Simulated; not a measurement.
**Formation energy and levels of the substitutional impurity B_N in AlN (F-43m)**

Wanted: the transition levels of a substitutional impurity in AlN (F-43m), from a cell of 54 host atoms with 1 N taken out and 1 B put in.

Main program and level: unnamed code; place-levels on r2SCAN runs: charge-transition levels and formation energies with image-charge correction and potential alignment at the atomic sites; PAW set soft_1.

### Step 1. Set-up

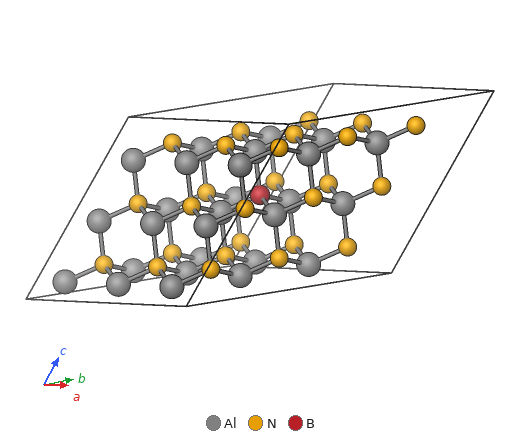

The cell as given, from a free direction (aluminium grey, nitrogen orange, boron red).

The cell holds 54 atoms: 27 Al, 26 N and 1 B. Its edges and angles: a = 9.269 Å, b = 9.269 Å, c = 9.269 Å, α = 60.0°, β = 60.0°, γ = 60.0°. It derives from AlN (space group F-43m). Nearest the centre at fractional (0.417, 0.417, 0.417): B28 at 0.00 Å, Al29 at 1.89 Å, Al45 at 1.89 Å, Al33 at 1.89 Å, Al27 at 1.89 Å, N30 at 3.09 Å, N24 at 3.09 Å, N12 at 3.09 Å.

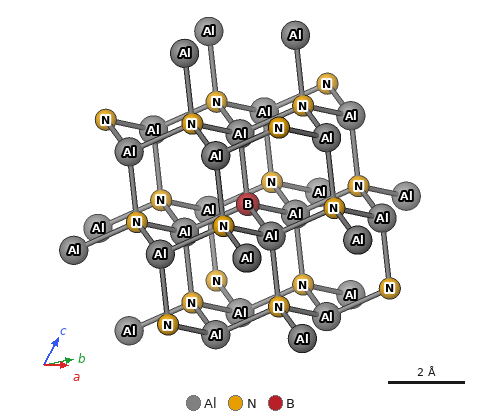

The atoms within 5 Å of the centre.

Coordinates:

```xyz
54
Lattice="0.0000 6.5542 6.5542 6.5542 0.0000 6.5542 6.5542 6.5542 0.0000" Properties=species:S:1:pos:R:3 pbc="T T T"
Al    0.0000    0.0000    0.0000
N     1.0924    1.0924    1.0924
Al    2.1847    2.1847    0.0000
N     3.2771    3.2771    1.0924
Al    4.3695    4.3695    0.0000
N     5.4618    5.4618    1.0924
Al    2.1847    0.0000    2.1847
N     3.2771    1.0924    3.2771
Al    4.3695    2.1847    2.1847
N     5.4618    3.2771    3.2771
Al    6.5542    4.3695    2.1847
N     7.6466    5.4618    3.2771
Al    4.3695    0.0000    4.3695
N     5.4618    1.0924    5.4618
Al    6.5542    2.1847    4.3695
N     7.6466    3.2771    5.4618
Al    8.7389    4.3695    4.3695
N     9.8313    5.4618    5.4618
Al    0.0000    2.1847    2.1847
N     1.0924    3.2771    3.2771
Al    2.1847    4.3695    2.1847
N     3.2771    5.4618    3.2771
Al    4.3695    6.5542    2.1847
N     5.4618    7.6466    3.2771
Al    2.1847    2.1847    4.3695
N     3.2771    3.2771    5.4618
Al    4.3695    4.3695    4.3695
B     5.4618    5.4618    5.4618
Al    6.5542    6.5542    4.3695
N     7.6466    7.6466    5.4618
Al    4.3695    2.1847    6.5542
N     5.4618    3.2771    7.6466
Al    6.5542    4.3695    6.5542
N     7.6466    5.4618    7.6466
Al    8.7389    6.5542    6.5542
N     9.8313    7.6466    7.6466
Al    0.0000    4.3695    4.3695
N     1.0924    5.4618    5.4618
Al    2.1847    6.5542    4.3695
N     3.2771    7.6466    5.4618
Al    4.3695    8.7389    4.3695
N     5.4618    9.8313    5.4618
Al    2.1847    4.3695    6.5542
N     3.2771    5.4618    7.6466
Al    4.3695    6.5542    6.5542
N     5.4618    7.6466    7.6466
Al    6.5542    8.7389    6.5542
N     7.6466    9.8313    7.6466
Al    4.3695    4.3695    8.7389
N     5.4618    5.4618    9.8313
Al    6.5542    6.5542    8.7389
N     7.6466    7.6466    9.8313
Al    8.7389    8.7389    8.7389
N     9.8313    9.8313    9.8313
```

Screening for the image-charge correction: ε∞ = 4.64, ε0 = 8.51, computed on the host (DFPT, PBEsol, on the r2SCAN cell), and a cell off the functional's own equilibrium shifts the ionic part.

The cell's shortest repeat is 9.3 Å.

### Step 2. Charge states

Levels follow from differences of total energies between charge states, each relaxed by itself.

Each atom starts 0.05 Å or so off its site in a random direction: a symmetric start keeps its symmetry, and would miss off-centre moves and Jahn–Teller distortions. Forces are taken at one point at (¼, ¼, ¼). The cell holds 2 electrons more than the neutral one, with a uniform background that keeps it neutral on the whole.

The sampling was tested on the host first: at the k-points planned (1x1x1 shifted 0.25 0.25 0.25) its energy lies 0.045 eV an atom from the dense-mesh value, so the final energies take a denser sampling.

One state's input; the others differ in charge, spin, start and seed, and in occupations where the table says so.

Contents of qm2.relax/input.yaml:

```yaml
crystal:
  lattice:
    - [0.0, 6.55418986, 6.55418986]
    - [6.55418986, 0.0, 6.55418986]
    - [6.55418986, 6.55418986, 0.0]
  atoms:
    - { symbol: Al, position: [0.0, 0.0, 0.0] }
    - { symbol: "N", position: [0.08333333, 0.08333333, 0.08333333] }
    - { symbol: Al, position: [0.0, 0.0, 0.33333333] }
    - { symbol: "N", position: [0.08333333, 0.08333333, 0.41666667] }
    - { symbol: Al, position: [0.0, 0.0, 0.66666667] }
    - { symbol: "N", position: [0.08333333, 0.08333333, 0.75] }
    - { symbol: Al, position: [0.0, 0.33333333, 0.0] }
    - { symbol: "N", position: [0.08333333, 0.41666667, 0.08333333] }
    - { symbol: Al, position: [0.0, 0.33333333, 0.33333333] }
    - { symbol: "N", position: [0.08333333, 0.41666667, 0.41666667] }
    - { symbol: Al, position: [0.0, 0.33333333, 0.66666667] }
    - { symbol: "N", position: [0.08333333, 0.41666667, 0.75] }
    - { symbol: Al, position: [0.0, 0.66666667, 0.0] }
    - { symbol: "N", position: [0.08333333, 0.75, 0.08333333] }
    - { symbol: Al, position: [0.0, 0.66666667, 0.33333333] }
    - { symbol: "N", position: [0.08333333, 0.75, 0.41666667] }
    - { symbol: Al, position: [0.0, 0.66666667, 0.66666667] }
    - { symbol: "N", position: [0.08333333, 0.75, 0.75] }
    - { symbol: Al, position: [0.33333333, 0.0, 0.0] }
    - { symbol: "N", position: [0.41666667, 0.08333333, 0.08333333] }
    - { symbol: Al, position: [0.33333333, 0.0, 0.33333333] }
    - { symbol: "N", position: [0.41666667, 0.08333333, 0.41666667] }
    - { symbol: Al, position: [0.33333333, 0.0, 0.66666667] }
    - { symbol: "N", position: [0.41666667, 0.08333333, 0.75] }
    - { symbol: Al, position: [0.33333333, 0.33333333, 0.0] }
    - { symbol: "N", position: [0.41666667, 0.41666667, 0.08333333] }
    - { symbol: Al, position: [0.33333333, 0.33333333, 0.33333333] }
    - { symbol: B, position: [0.41666667, 0.41666667, 0.41666667] }
    - { symbol: Al, position: [0.33333333, 0.33333333, 0.66666667] }
    - { symbol: "N", position: [0.41666667, 0.41666667, 0.75] }
    - { symbol: Al, position: [0.33333333, 0.66666667, 0.0] }
    - { symbol: "N", position: [0.41666667, 0.75, 0.08333333] }
    - { symbol: Al, position: [0.33333333, 0.66666667, 0.33333333] }
    - { symbol: "N", position: [0.41666667, 0.75, 0.41666667] }
    - { symbol: Al, position: [0.33333333, 0.66666667, 0.66666667] }
    - { symbol: "N", position: [0.41666667, 0.75, 0.75] }
    - { symbol: Al, position: [0.66666667, 0.0, 0.0] }
    - { symbol: "N", position: [0.75, 0.08333333, 0.08333333] }
    - { symbol: Al, position: [0.66666667, 0.0, 0.33333333] }
    - { symbol: "N", position: [0.75, 0.08333333, 0.41666667] }
    - { symbol: Al, position: [0.66666667, 0.0, 0.66666667] }
    - { symbol: "N", position: [0.75, 0.08333333, 0.75] }
    - { symbol: Al, position: [0.66666667, 0.33333333, 0.0] }
    - { symbol: "N", position: [0.75, 0.41666667, 0.08333333] }
    - { symbol: Al, position: [0.66666667, 0.33333333, 0.33333333] }
    - { symbol: "N", position: [0.75, 0.41666667, 0.41666667] }
    - { symbol: Al, position: [0.66666667, 0.33333333, 0.66666667] }
    - { symbol: "N", position: [0.75, 0.41666667, 0.75] }
    - { symbol: Al, position: [0.66666667, 0.66666667, 0.0] }
    - { symbol: "N", position: [0.75, 0.75, 0.08333333] }
    - { symbol: Al, position: [0.66666667, 0.66666667, 0.33333333] }
    - { symbol: "N", position: [0.75, 0.75, 0.41666667] }
    - { symbol: Al, position: [0.66666667, 0.66666667, 0.66666667] }
    - { symbol: "N", position: [0.75, 0.75, 0.75] }
  host:
    repeats: [3, 3, 3]
    atoms:
      - { symbol: Al, position: [0.0, 0.0, 0.0] }
      - { symbol: "N", position: [0.25, 0.25, 0.25] }
total_charge: -2
basis:
  ecutwfc: 500
  xc_grid: 2
hamiltonian:
  xc: r2scan
  pseudopotentials: { kind: paw, paw: { folder: soft_1 } }
kpoints:
  mp_grid: { grid: [1, 1, 1], shift: [0.25, 0.25, 0.25] }
scf:
  occupations: { method: fixed }
  max_iter: 80
output:
  forces: true
  charged_corrections:
    epsilon: 4.64
    static_epsilon: 8.51
    defect_position: [0.416667, 0.416667, 0.416667]
relax:
  f_tol: 0.02
  max_steps: 80
  random_displacement: { amplitude: 0.05, seed: 5333 }
checkpoint:
  write: "../qm2.relax.run"
  compress: false
  write_wavefunctions: true
  write_every: 100000
```

Launch:

```sh
$ dft run input.yaml --threads 4 --pin off --max-ram 7536MiB --backend cpu --events-out ev --progress --plain --runs-dir out
```

The relaxed structure is kept and the sampling changed to a 2×2×2 shifted mesh.

The run of this state that the levels use, under r2SCAN:

Contents of qm2.point/input.yaml:

```yaml
crystal:
  checkpoint: "../qm2.relax.run"
  host: checkpoint
total_charge: -2
basis:
  ecutwfc: 500
  xc_grid: 2
hamiltonian:
  xc: r2scan
  pseudopotentials: { kind: paw, paw: { folder: soft_1 } }
kpoints:
  mp_grid: { grid: [2, 2, 2], shift: [0.5, 0.5, 0.5] }
scf:
  occupations: { method: fermi_dirac, width: 0.01 }
  max_iter: 80
output:
  forces: true
  eigenvalues: true
  charged_corrections:
    epsilon: 4.64
    static_epsilon: 8.51
    defect_position: [0.416667, 0.416667, 0.416667]
  eigenstates: { localisation: true }
  populations: true
checkpoint:
  read: "../qm2.relax.run"
  write: "../qm2.point.run"
  compress: false
  write_wavefunctions: false
  write_every: 100000
```

Relaxations under r2SCAN at one point at (¼, ¼, ¼); times on 4 threads of Arm Neoverse V1, shared host:

| charge | moment (μB) | occupations | outcome | steps | largest displacement against the far atoms (Å) | time |
| --- | --- | --- | --- | --- | --- | --- |
| −2 | 0 | fixed | converged | 6 | 0.06 | 55 s |
| −1 | 1 | fixed | converged | 9 | 0.10 | 3.1 min |
| 0 | 0 | fixed | converged | 15 | 0.19 | 2.1 min |
| 0 | 2 | fixed | converged | 7 | 0.18 | 2.3 min |
| +1 | 1 | fixed | converged | 7 | 0.20 | 5.5 min |
| +1 | 3 | fixed | converged | 5 | 0.20 | 1.7 min |

Single points under r2SCAN at a 2×2×2 shifted mesh; times on 4 threads of Arm Neoverse V1, shared host:

| charge | moment (μB) | occupations | outcome | time |
| --- | --- | --- | --- | --- |
| −2 | 0 | fermi-dirac | converged | 49 s |
| −1 | 1 | fermi-dirac | converged | 2 min |
| 0 | 0 | fermi-dirac | converged | 53 s |
| 0 | 2 | fermi-dirac | converged | 2.3 min |
| +1 | 1 | fermi-dirac | converged | 3.8 min |
| +1 | 3 | fermi-dirac | converged | 1.9 min |

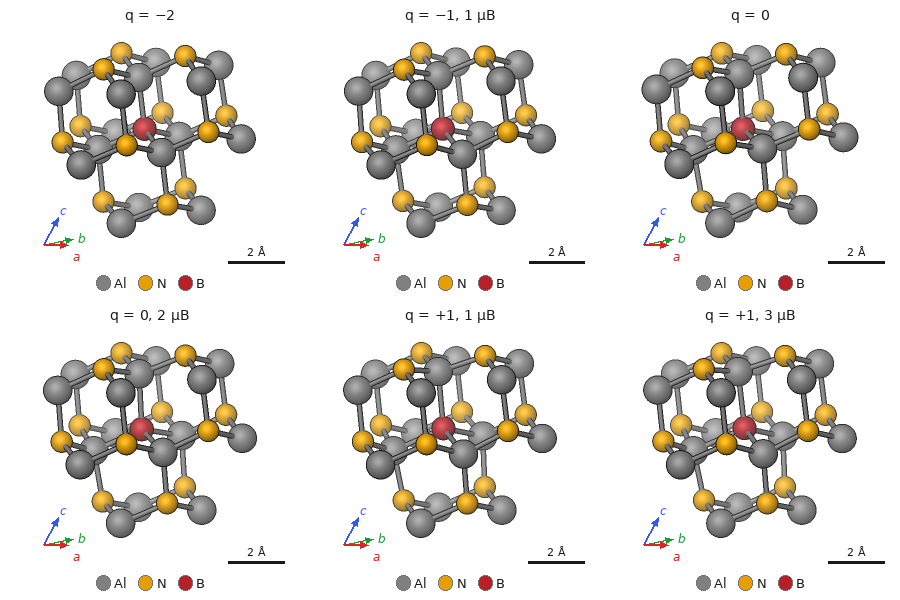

The structures near the centre after relaxation with r2SCAN, by charge.

Distances (Å) from B28 to the nearest atoms after relaxation with r2SCAN:

| charge | moment (μB) | 1. | 2. | 3. | 4. | 5. | 6. |
| --- | --- | --- | --- | --- | --- | --- | --- |
| −2 | 0 | Al 1.91 | Al 1.91 | Al 1.91 | Al 1.91 | N 3.14 | N 3.14 |
| −1 | 1 | Al 1.95 | Al 1.95 | Al 1.96 | Al 1.98 | N 3.08 | N 3.08 |
| 0 | 0 | Al 1.96 | Al 1.97 | Al 2.07 | Al 2.10 | N 2.99 | N 3.01 |
| 0 | 2 | Al 1.97 | Al 2.04 | Al 2.04 | Al 2.04 | N 3.07 | N 3.08 |
| +1 | 1 | Al 2.06 | Al 2.09 | Al 2.09 | Al 2.12 | N 3.09 | N 3.09 |
| +1 | 3 | Al 2.09 | Al 2.09 | Al 2.09 | Al 2.10 | N 3.11 | N 3.11 |

(Continued in part 2 of 2.)

[Logs are printed without paths, hosts, clocks, repeated set-up lines and the standing remarks that a program may print on its own settings, such as how far it seeks lower states.]

[Hosts, paths, dates, database ids (printed as entryN), source tags and the programs' standing remarks are cut or masked in the printed files.]

[Where a table of states has a column of steps, it counts the stored structures, which are thinned; the runs took as many ionic steps or more.]

[A defect's name tells the site on which it was built; relaxed atoms can leave that site.]

[For some hosts the program warned that the k-mesh of the response run may be too coarse for force constants and the static dielectric constant; such warnings are not shown here.]
